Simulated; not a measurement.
**Single-point calculation, with input and output: BaTiO3**

BaTiO3 (5 atoms in the cell), computed with DFT r2SCAN, scalar-relativistic, plane waves, PAW, spin-polarised.

The structure derives from an entry of the Crystallography Open Database. Figures and captions count atoms from 1; the log counts them from 0 in places.

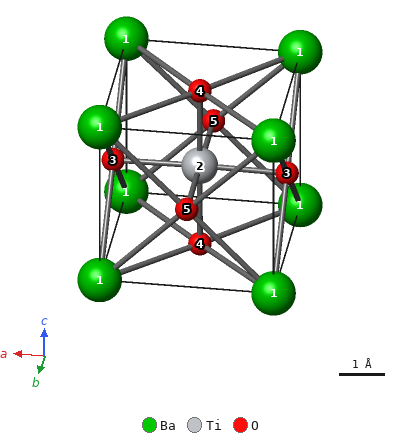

Fig. 1: The structure as given in the input (ball-and-stick view of the cell of the calculation, seen at an oblique angle; atoms are numbered from 1 in the order of the input). An atom can appear more than once, as a periodic image.

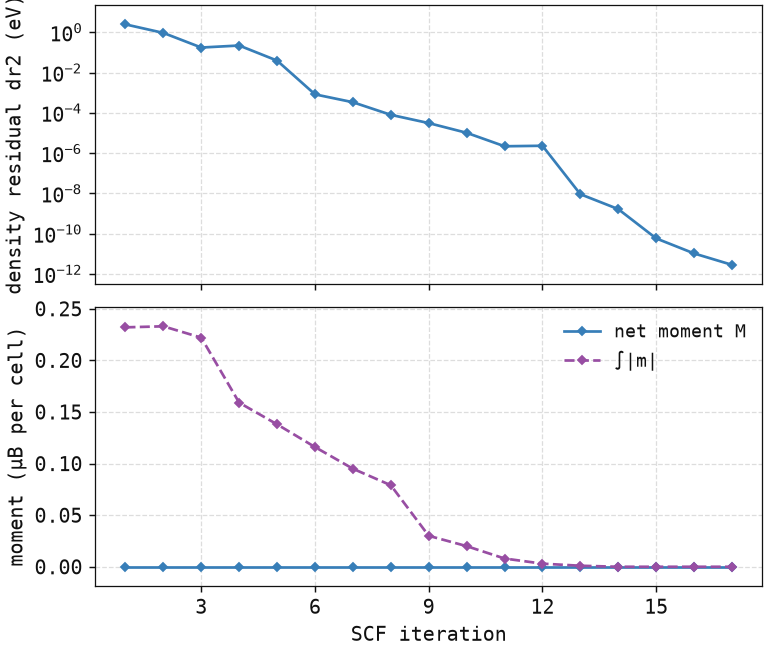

Fig. 2: Convergence of the self-consistent field: density residual dr2 and magnetic moment against the SCF iteration. The residual falls almost steadily, with no more than small rises. The net moment stays at 0.0 μB per cell, and ∫|m| falls to zero.

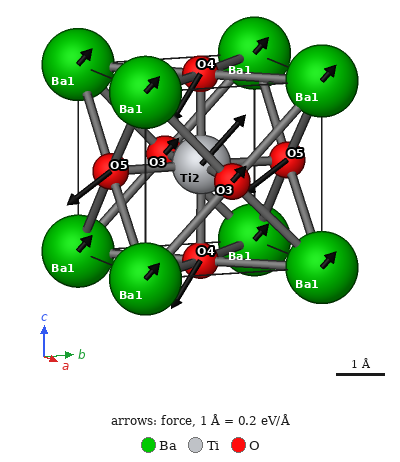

Fig. 3: Forces on the atoms as black arrows (ball-and-stick view of the cell of the calculation, seen slightly off an axis; atoms are numbered from 1 in the order of the input). The largest act on Ti2 (0.29 eV/Å); O4, O5 (0.24 eV/Å); Ba1 (0.09 eV/Å); O3 (0.09 eV/Å). The geometry is not a stationary point of this energy.

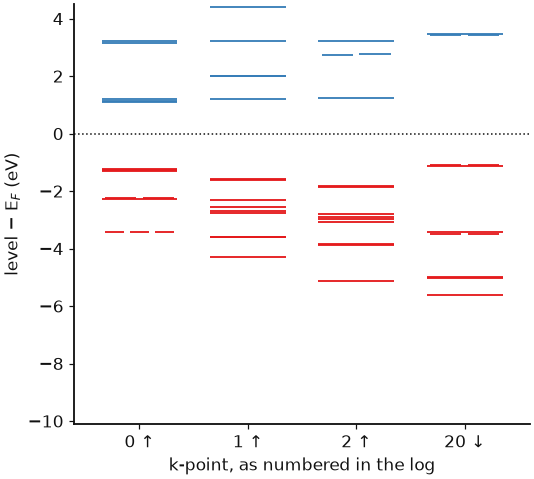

Fig. 4: Kohn–Sham levels near the Fermi level (dotted) at the few k-points that the log prints; levels within 0.02 eV of each other stand side by side. Among these points the highest filled and lowest empty levels are 2.19 eV apart, which is the gap on the mesh.

These pictures come from the run below.

### The input
```yaml
crystal:
  lattice:
    - [3.9841, 0.0, 0.0]
    - [0.0, 2.83705, 2.8458]
    - [0.0, -2.83705, 2.8458]
  atoms:
    - { symbol: Ba, position: [0.0, 0.0, 0.0] }
    - { symbol: Ti, position: [0.5, 0.5079, 0.5079], spin: 1.0 }
    - { symbol: O, position: [0.0, 0.4921, 0.4921] }
    - { symbol: O, position: [0.5, 0.50251, 0.99371] }
    - { symbol: O, position: [0.5, 0.99371, 0.50251] }
basis:
  ecutwfc: 500
kpoints:
  mp_grid: { grid: [4, 4, 4] }
hamiltonian:
  xc: r2scan
scf:
  occupations: { method: gaussian, width: 0.1 }
  lower_state_search: "off"
output:
  forces: true
  stress: true
  eigenvalues: true
  populations: true
magnetization:
  spin_polarized: true
```

Launched with:
```bash
dft run input.yaml --threads 2 --pin off --max-ram 5120MiB --backend cpu --events-out ev --progress --plain --runs-dir out
```

### Log
```
Engine: dft, x86_64-unknown-linux-gnu
Pseudopotentials: kind: paw
Pseudopotential: Ba, paw, valence charge 10, recommended cutoff 500 eV (meta_gga), Ba.paw
Pseudopotential: Ti, paw, valence charge 12, recommended cutoff 500 eV (meta_gga), Ti.paw
Pseudopotential: O, paw, valence charge 6, recommended cutoff 500 eV (meta_gga), O.paw
Functional definition: r2SCAN
  parameter k0 = 0.174
  parameter k1 = 0.065
  parameter a1 = 4.9479
  exchange = r2scan_x(k0 = k0, k1 = k1, a1 = a1)
  correlation = r2scan_c
Crystal: 5 atoms, lattice volume = 64.333 Å³
Basis set: ecut = 500 eV, 1639 PW (Γ), exchange–correlation on 120×120×120 points (64 copies of the dense FFT grid, shifted against one another)
Bands: 26, of which v1, the nominal top of the filled ones, is band 20 counted from 1 (19 counted from 0)
Symmetry: 4 space group operations
Space group: Amm2 (ITA 38), of the structure as read, at distance tolerance 4.0e-5 Å
Magnetic group: BNS 38.187 (UNI 285), of the structure as read, at distance tolerance 4.0e-5 Å
k-points: 21 of 64 (time reversal used)
Non-local potential: Ba, projectors of the file, l = 0: 3, l = 1: 2, l = 2: 2, l = 3: 2
Non-local potential: Ti, projectors of the file, l = 0: 3, l = 1: 2, l = 2: 3, l = 3: 1
Non-local potential: O, projectors of the file, l = 0: 2, l = 1: 2, l = 2: 1
PAW form: soft (Blöchl's): semilocal exchange-correlation on the pseudo side does not see the compensation charge
PAW frozen core: Ba, regenerated for the run's functional (the file was generated under x = pbe(κ = 0.804, μ = 0.2195149727645171), c = pbe(β = 0.06672455060314922))
PAW frozen core: Ti, regenerated for the run's functional (the file was generated under x = pbe(κ = 0.804, μ = 0.2195149727645171), c = pbe(β = 0.06672455060314922))
PAW frozen core: O, regenerated for the run's functional (the file was generated under x = pbe(κ = 0.804, μ = 0.2195149727645171), c = pbe(β = 0.06672455060314922))
PAW one-centre angular grid: Ba, 302 points (default); XC on 160 Gauss nodes
PAW one-centre angular grid: Ti, 590 points (default); XC on 160 Gauss nodes
PAW one-centre angular grid: O, 302 points (default); XC on 160 Gauss nodes
Initial density: superposition of atomic densities (chi_scale 0.1, normalization cell, long waves kept (reshape's long-wave potential 0.00 eV rms))
Starting moments: Σ|m| = 1 μB on 1 of 5 sites
Initial wavefunctions: pseudopotential atomic-orbital guess
Functional: x = r2scan, c = r2scan; τ floored in thin density (d = 2e-4 eV/Å³)
SCF iter   1: F=-10182.545816 eV  HF=-10183.498608 eV  |F-HF|=9.53e-1  |Δ(HF+E_count)|=         —  Δρ=5.34e-2 (↑5.34e-2 ↓2.62e-2)  dr2=2.50e0  dr2_τ=8.23e-2  dr2_m=5.77e-1  M=0.000 μB ∫|m|=0.232 μB  β_m=0.30  ethr=3.10e-3  ⟨swp⟩=6.8  Hψ=5855  notcnv=0
preconditioner: auto → Resta (q_TF=auto, 2.521 Å⁻¹)  ε∞=4.9  [insulator: Δε(μ)=2.681 eV  Ē_g=12.871 eV  σ=0.100 eV  W_gap=1.00  n_scr=18 (ndim 8)  ℏωp=25.4 eV  f_vac=0.000  D(μ)=0.00/eV (n_scr^D=0)  ε∞_Penn≈4.9]
spin=Collinear: Resta preconditioning applied to the charge; magnetization (m = ρ↑ − ρ↓) channel mixes plain (no charge-response kernel on spin).
SCF iter   2: F=-10183.406586 eV  HF=-10183.672698 eV  |F-HF|=2.66e-1  |Δ(HF+E_count)|=   1.74e-1  Δρ=3.42e-2 (↑3.42e-2 ↓2.24e-2)  dr2=9.43e-1  dr2_τ=1.42e-2  dr2_m=2.87e-1  M=0.000 μB ∫|m|=0.233 μB  β_m=0.30  ethr=3.10e-3  ⟨swp⟩=2.9  Hψ=2179  notcnv=0  defer=76  κ⁻¹=1.0e0(r=1)
SCF iter   3: F=-10183.711880 eV  HF=-10183.708132 eV  |F-HF|=3.75e-3  |Δ(HF+E_count)|=   3.54e-2  Δρ=2.07e-2 (↑1.57e-2 ↓2.07e-2)  dr2=1.77e-1  dr2_τ=8.25e-3  dr2_m=1.43e-1  M=0.000 μB ∫|m|=0.222 μB  β_m=0.30  ethr=2.36e-3  ⟨swp⟩=3.0  Hψ=1975  notcnv=0  defer=76  κ⁻¹=9.8e-3(r=2)
SCF iter   4: F=-10183.621916 eV  HF=-10183.783151 eV  |F-HF|=1.61e-1  |Δ(HF+E_count)|=   7.50e-2  Δρ=1.85e-2 (↑1.85e-2 ↓1.04e-2)  dr2=2.23e-1  dr2_τ=5.84e-3  dr2_m=8.55e-2  M=0.000 μB ∫|m|=0.159 μB  β_m=0.30  ethr=4.43e-4  ⟨swp⟩=2.2  Hψ=2438  notcnv=0  defer=75  κ⁻¹=8.2e-4(r=3)
SCF iter   5: F=-10183.755293 eV  HF=-10183.763779 eV  |F-HF|=8.49e-3  |Δ(HF+E_count)|=   1.94e-2  Δρ=1.08e-2 (↑1.08e-2 ↓8.45e-3)  dr2=3.97e-2  dr2_τ=1.46e-3  dr2_m=4.58e-2  M=0.000 μB ∫|m|=0.138 μB  β_m=0.30  ethr=4.43e-4  ⟨swp⟩=2.1  Hψ=1677  notcnv=0  defer=73  κ⁻¹=5.7e-4(r=4)
SCF iter   6: F=-10183.779370 eV  HF=-10183.768744 eV  |F-HF|=1.06e-2  |Δ(HF+E_count)|=   4.96e-3  Δρ=6.85e-3 (↑6.34e-3 ↓6.85e-3)  dr2=8.36e-4  dr2_τ=6.95e-4  dr2_m=2.54e-2  M=0.000 μB ∫|m|=0.116 μB  β_m=0.30  ethr=9.93e-5  ⟨swp⟩=2.3  Hψ=1903  notcnv=0  defer=73  κ⁻¹=6.2e-6(r=5)
SCF iter   7: F=-10183.780541 eV  HF=-10183.774869 eV  |F-HF|=5.67e-3  |Δ(HF+E_count)|=   6.13e-3  Δρ=5.09e-3 (↑5.09e-3 ↓4.94e-3)  dr2=3.40e-4  dr2_τ=2.63e-4  dr2_m=1.47e-2  M=0.000 μB ∫|m|=0.095 μB  β_m=0.30  ethr=2.09e-6  ⟨swp⟩=2.0  Hψ=1943  notcnv=0  defer=73
Mixer restart at iter 7: flushing history
spin-set hold released at iteration 7 (site moments contracting): the magnetisation degrees of freedom join the quasi-Newton model from the next iteration; the mixer history was flushed
SCF iter   8: F=-10183.781345 eV  HF=-10183.777902 eV  |F-HF|=3.44e-3  |Δ(HF+E_count)|=   3.03e-3  Δρ=3.92e-3 (↑3.92e-3 ↓3.71e-3)  dr2=8.04e-5  dr2_τ=1.50e-4  dr2_m=8.57e-3  M=0.000 μB ∫|m|=0.079 μB  β_m=0.30  ethr=8.49e-7  ⟨swp⟩=2.0  Hψ=1872  notcnv=0  defer=73  κ⁻¹=1.0e0(r=1)
SCF iter   9: F=-10183.782486 eV  HF=-10183.782318 eV  |F-HF|=1.68e-4  |Δ(HF+E_count)|=   4.42e-3  Δρ=8.78e-4 (↑8.78e-4 ↓7.41e-4)  dr2=3.13e-5  dr2_τ=1.11e-5  dr2_m=3.76e-4  M=0.000 μB ∫|m|=0.030 μB  β_m=0.30  ethr=2.01e-7  ⟨swp⟩=3.0  Hψ=2066  notcnv=0  defer=73  κ⁻¹=1.0e-2(r=2)
SCF iter  10: F=-10183.782574 eV  HF=-10183.782494 eV  |F-HF|=7.99e-5  |Δ(HF+E_count)|=   1.76e-4  Δρ=5.85e-4 (↑5.85e-4 ↓4.96e-4)  dr2=1.03e-5  dr2_τ=3.83e-6  dr2_m=1.70e-4  M=0.000 μB ∫|m|=0.020 μB  β_m=0.30  ethr=7.81e-8  ⟨swp⟩=2.4  Hψ=1830  notcnv=0  defer=73  κ⁻¹=3.3e-3(r=3)
SCF iter  11: F=-10183.782628 eV  HF=-10183.782615 eV  |F-HF|=1.30e-5  |Δ(HF+E_count)|=   1.21e-4  Δρ=2.45e-4 (↑1.80e-4 ↓2.45e-4)  dr2=2.21e-6  dr2_τ=7.63e-7  dr2_m=2.64e-5  M=0.000 μB ∫|m|=0.008 μB  β_m=0.30  ethr=2.59e-8  ⟨swp⟩=2.8  Hψ=2019  notcnv=0  defer=73  κ⁻¹=8.1e-4(r=4)
SCF iter  12: F=-10183.782637 eV  HF=-10183.782636 eV  |F-HF|=4.94e-7  |Δ(HF+E_count)|=   2.11e-5  Δρ=1.08e-4 (↑4.40e-5 ↓1.08e-4)  dr2=2.34e-6  dr2_τ=1.51e-7  dr2_m=3.15e-6  M=0.000 μB ∫|m|=0.003 μB  β_m=0.30  ethr=5.53e-9  ⟨swp⟩=3.0  Hψ=2049  notcnv=0  defer=73  κ⁻¹=2.3e-4(r=5)
SCF iter  13: F=-10183.782640 eV  HF=-10183.782639 eV  |F-HF|=3.60e-7  |Δ(HF+E_count)|=   2.79e-6  Δρ=1.72e-5 (↑1.72e-5 ↓1.62e-5)  dr2=9.19e-9  dr2_τ=4.84e-9  dr2_m=1.63e-7  M=0.000 μB ∫|m|=0.001 μB  β_m=0.30  ethr=2.50e-10  ⟨swp⟩=10.2  Hψ=6150  notcnv=0  κ⁻¹=1.3e-6(r=6)
iter 14 did not close the SCF: its close was put off for a magnetic moment that had not settled (scf_convergence_deferred on its scf_iter line)
SCF iter  14: F=-10183.782640 eV  HF=-10183.782640 eV  |F-HF|=2.05e-8  |Δ(HF+E_count)|=   4.16e-7  Δρ=4.38e-6 (↑4.31e-6 ↓4.38e-6)  dr2=1.67e-9  dr2_τ=4.29e-10  dr2_m=1.07e-8  M=0.000 μB ∫|m|=0.000 μB  β_m=0.30  ethr=2.30e-11  ⟨swp⟩=5.0  Hψ=4303  notcnv=0  κ⁻¹=3.4e-7(r=7)
iter 15 did not close the SCF: its close was put off for a magnetic moment that had not settled (scf_convergence_deferred on its scf_iter line)
SCF iter  15: F=-10183.782640 eV  HF=-10183.782640 eV  |F-HF|=2.34e-9  |Δ(HF+E_count)|=   2.47e-8  Δρ=1.59e-6 (↑1.50e-6 ↓1.59e-6)  dr2=5.86e-11  dr2_τ=5.72e-11  dr2_m=1.39e-9  M=0.000 μB ∫|m|=0.000 μB  β_m=0.30  ethr=4.17e-12  ⟨swp⟩=1.1  Hψ=3367  notcnv=0  κ⁻¹=4.0e-8(r=8)
iter 16 did not close the SCF: its close was put off for a magnetic moment that had not settled (scf_convergence_deferred on its scf_iter line)
SCF iter  16: F=-10183.782640 eV  HF=-10183.782640 eV  |F-HF|=4.55e-10  |Δ(HF+E_count)|=   2.49e-9  Δρ=7.17e-7 (↑6.84e-7 ↓7.17e-7)  dr2=1.05e-11  dr2_τ=1.13e-11  dr2_m=2.84e-10  M=0.000 μB ∫|m|=0.000 μB  β_m=0.30  ethr=1.00e-12  ⟨swp⟩=1.0  Hψ=3134  notcnv=0  κ⁻¹=2.3e-8(r=8)
SCF iter  17: F=-10183.782640 eV  HF=-10183.782640 eV  |F-HF|=1.82e-12  |Δ(HF+E_count)|=  5.84e-10  Δρ=1.12e-7 (↑1.05e-7 ↓1.12e-7)  dr2=2.85e-12  dr2_τ=3.94e-13  dr2_m=6.09e-12  M=0.000 μB ∫|m|=0.000 μB  ethr=1.00e-12  ⟨swp⟩=1.0  Hψ=3115  notcnv=0
WARN: the starting moments were not kept: the SCF closed with an absolute magnetisation of 1.8e-6 μB, where they sum to 1 μB in size (1 site). That is at most 0.1 of that sum. Measured as dr2_m measures the in/out step, that magnetisation stands 7.1e-13 eV from none, at or under the dr2_threshold of 1.0e-7 eV: it is no larger than a step whose dr2_m would equal this threshold. The system may hold no moment; this SCF shows only that its start led to no more than that. To try another start: raise the starting moments (crystal.atoms[].spin, magnetization.per_species, magnetization.initial_magnetization, or on a non-collinear deck that types none of these the spinor_matrix: blocks that start its atoms; where the total moment is fixed, keep their sum and leave initial_magnetization as it is; typed ones take the place of any that the run laid by itself, positive ones on a crystal's lanthanoids without a Hubbard term where scf.initial_density.shell_occupations: [] is typed) or, if the notice of its spin-set hold's release reads "site moments contracting" or "site moments show no strong build", lengthen the hold (scf.mixing.spin_hold: { on: { confirm: 4 } }). Each may lead to a state that holds a moment. A second SCF, from the converged charge density, with the starting moments and any scf.initial_density.shell_occupations laid on it anew, would have followed, and was not run: the deck does not ask for one (magnetization.retry_lost_moments is false, the default). To let it run, set magnetization.retry_lost_moments: true and run the deck again, where that key's refused combinations let it; where memory then withholds it, that run's warning says so.
SCF 1 converged in 17 iterations: F = -10183.782640 eV  dr2 = 2.85e-12
  greatest PAW one-centre occupation: 0.999 electrons in one spin orbital (limit 2), on the Ti atom at site 1 (counted from 0), in its partial waves of l = 0
this state was not tested for a lower state beside it, because the mixer in use, unlike msr1, does not test its closes by its own steps (another_mixer; see scf.mixing.algorithm and scf.lower_state_search)
SCF converged after 17 iterations
Magnetization: 0.0000 μB (20.0000 up, 20.0000 down)
Absolute magnetization: 0.0000 μB (∫|ρ↑−ρ↓|, with the PAW one-centre terms)
Spin contamination: 0.0000 ħ² per cell (⟨S²⟩ above its minimum at these occupations)
Per-site moments (μB) at R_I (Å): [(5.099697027007519e-8, 1.1553449985), (8.310750078295008e-8, 0.8052931492784361), (1.1964731256129285e-7, 0.8225574902691973), (-1.4206989910706124e-7, 0.8052931492784361), (-1.4206989918202627e-7, 0.8052931492784361)]
Free energy (F): -10183.782640 eV
Harris-Foulkes:  -10183.782640 eV  (|F-HF|=1.82e-12)
Internal energy: -10183.782640 eV  (E = F + TS)
E sigma→0 (E₀):  -10183.782640 eV
Fermi energy:    11.046771 eV
--- Per-component energies (eV) ---
  E_band       = -175.942107
  E_kinetic    = 973.148211
  E_local      = -2098.388772  (includes V_loc(G=0)·N_el)
  E_nonlocal   = 199.300756
  E_hartree    = 818.957417
  E_xc         = -475.243971
  E_vxc        = -604.105086  (∫ρ·V_xc dr)
  E_paw        = -6784.773338  (= ΣΔE_a)
  E_vpaw       = -320.557344  (= ΣTr[D̂ρ^β])
  E_aug_tail   = 0.003098  (compensation charges beyond the density's cutoff)
  E_vtau       = 36.742210  (kinetic-family band-sum trace: ∫τ·v_τ [+ j·A + Jᵃ·Aᵃ] dr)
  E_ewald      = -2816.507178
  E_core_change = -0.278864  (= ΣΔE_core)
  E_smearing   = -0.000000  (= −TS)
  E_closure    = -0.000000  (closes the sum)
  Σ components = -10183.782640   (vs F -10183.782640, Δ=0.00e0)
--- Forces (eV/Å), atoms counted from 1 ---
  atom   1  Ba    -0.00000000     0.00000000     0.09466047
  atom   2  Ti    -0.00000000     0.00000000     0.28815758
  atom   3  O     -0.00000000     0.00000000     0.09335834
  atom   4  O     -0.00000000     0.04717984    -0.23804572
  atom   5  O     -0.00000000    -0.04717984    -0.23804572
  max |Σ_I F_I| component: 8.49e-5 eV/Å
--- Stress (GPa, compression-positive) ---
       -0.591785       0.000000       0.000000
        0.000000      -1.249693      -0.000000
        0.000000      -0.000000      -2.000974
  P = ⅓ Tr σ = -1.2808 GPa (-12.808 kbar)
--- Band table (eV; the first three rows and the last of 42) ---
  k-point 0 ↑: bands = ["-48.9060", "-24.0521", "-24.0495", "-24.0453", "-15.3641", "-7.8685", "-7.2473", "-7.2302", "-0.1539", "-0.1461", "-0.1242", "7.6149", "7.6237", "7.6298", "8.7543", "8.7970", "8.8086", "9.7438", "9.7729", "9.8027", "12.1403", "12.1641", "12.2362", "14.2123", "14.2632", "15.6080"]
  k-point 1 ↑: bands = ["-48.9056", "-24.0777", "-24.0498", "-24.0443", "-15.3008", "-7.9464", "-7.2299", "-7.1247", "-0.0677", "-0.0406", "0.0523", "6.7482", "7.4413", "7.4646", "8.2827", "8.3692", "8.4805", "8.7497", "9.4407", "9.4820", "12.2406", "13.0358", "13.0609", "14.2511", "15.4644", "16.5759"]
  k-point 2 ↑: bands = ["-48.9052", "-24.1043", "-24.0488", "-24.0433", "-15.2355", "-8.1005", "-7.2148", "-6.9179", "0.0192", "0.0473", "0.2521", "5.9114", "7.1695", "7.2026", "7.9729", "8.0655", "8.1515", "8.2562", "9.1975", "9.2358", "12.2985", "13.7886", "13.8005", "14.2506", "16.3020", "17.6455"]
  k-point 20 ↓: bands = ["-48.9034", "-24.0996", "-24.0988", "-24.0973", "-15.0827", "-6.9985", "-6.9965", "-6.9887", "-0.8737", "-0.8401", "-0.8354", "5.4393", "6.0251", "6.0655", "7.5597", "7.5642", "7.6212", "9.9184", "9.9499", "9.9503", "14.4731", "14.4832", "14.5025", "17.3975", "17.4083", "17.4267"]
--- Löwdin populations: 5 sites ---
  site symbol       q [e]    m [muB]
     0     Ba      8.2166     0.0000
     1     Ti     10.6829     0.0000
     2      O      6.9149     0.0000
     3      O      6.9221    -0.0000
     4      O      6.9221    -0.0000
  spilling = 0.008536 (of n_electrons = 40.000000)
```

### File populations.tsv
```
# site	symbol	l	j	q_up	q_dn
# orbitals = lowdin
# n_electrons = 40.000000
# spilling = 0.008536
0	Ba	0_5S	-	0.962702	0.962702
0	Ba	0_6S	-	0.169780	0.169780
0	Ba	1_5P	-	2.975841	2.975841
1	Ti	0_3S	-	0.954610	0.954610
1	Ti	0_4S	-	0.243305	0.243305
1	Ti	1_3P	-	2.993643	2.993643
1	Ti	2_3D	-	1.149900	1.149900
2	O	0_2S	-	0.900509	0.900509
2	O	1_2P	-	2.556932	2.556932
3	O	0_2S	-	0.901871	0.901871
3	O	1_2P	-	2.559159	2.559159
4	O	0_2S	-	0.901871	0.901871
4	O	1_2P	-	2.559159	2.559159
```

### Summary

| quantity | value |
| --- | --- |
| outcome | converged |
| space group (tolerance 0.01 Å) | Amm2 (38) |
| electrons treated | 40 |
| free energy | −10183.7826 eV |
| Fermi energy | 11.047 eV |
| gap on the k-point mesh | 2.19 eV |
| net moment of the cell | 0.00 μB |
| integrated absolute moment | 0.00 μB |
| pressure | −1.28 GPa |
| largest force (length of the vector) | 0.288 eV/Å |
| hardware | 2 threads of AMD EPYC (Zen 5), 32 GiB of memory available, shared host |
| wall time | 8.2 s (CPU time 16 s) |
| peak memory | 0.54 GiB |

### Remarks

The electronic state found may not be the lowest one. Warnings of the run: some starting moments were not kept; the state was not tested for a lower one.
